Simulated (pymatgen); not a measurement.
# Which form of ScMnO₃?

ScMnO₃ is shown here in two structures: monoclinic P2₁/c with a = 5.117 Å, b = 5.423 Å, c = 9.099 Å and β = 120.0°, and hexagonal P6₃cm with a = 5.857 Å and c = 11.182 Å; both cells were computed by DFT. Both X-ray powder patterns were calculated from the crystal structure from 5° to 45° for Co Kα₁ radiation (1.7890 Å) (kinematic theory, neutral, spherical atoms, B factors of 0.5 to 0.8 Å²). Lines under 1 % of the strongest are left out.

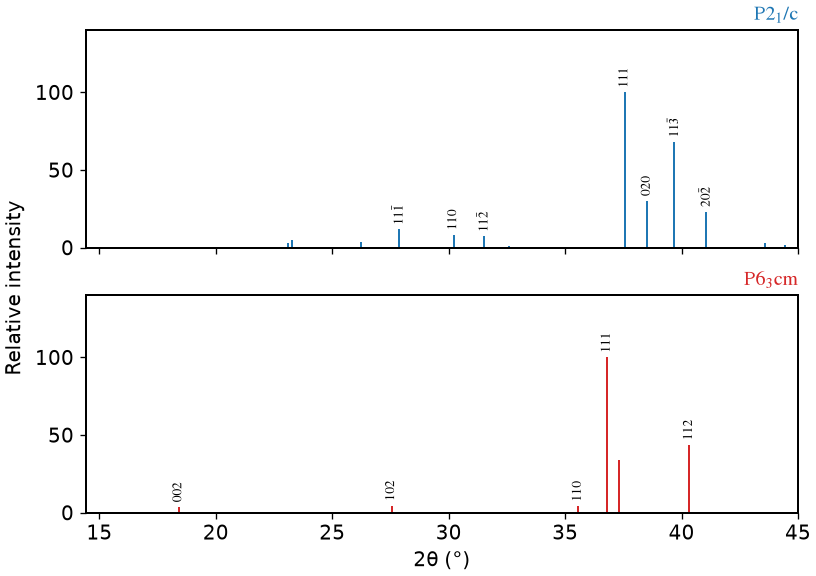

A line at 39.68° (68 %) points to P2₁/c: P6₃cm has none within 0.6° of it. A line at 36.81° (100 %) points to P6₃cm: P2₁/c has none within 0.6° of it. The P2₁/c form takes 10.9 Å³ an atom, the P6₃cm form 11.1 Å³. The simulation doesn't tell which of the two is stable.

What the underlying runs cost (pymatgen, X-ray powder pattern, ScMnO3): 2 runs, 2.8 to 2.9 s each, on 1 thread of Arm Neoverse N1, shared host.
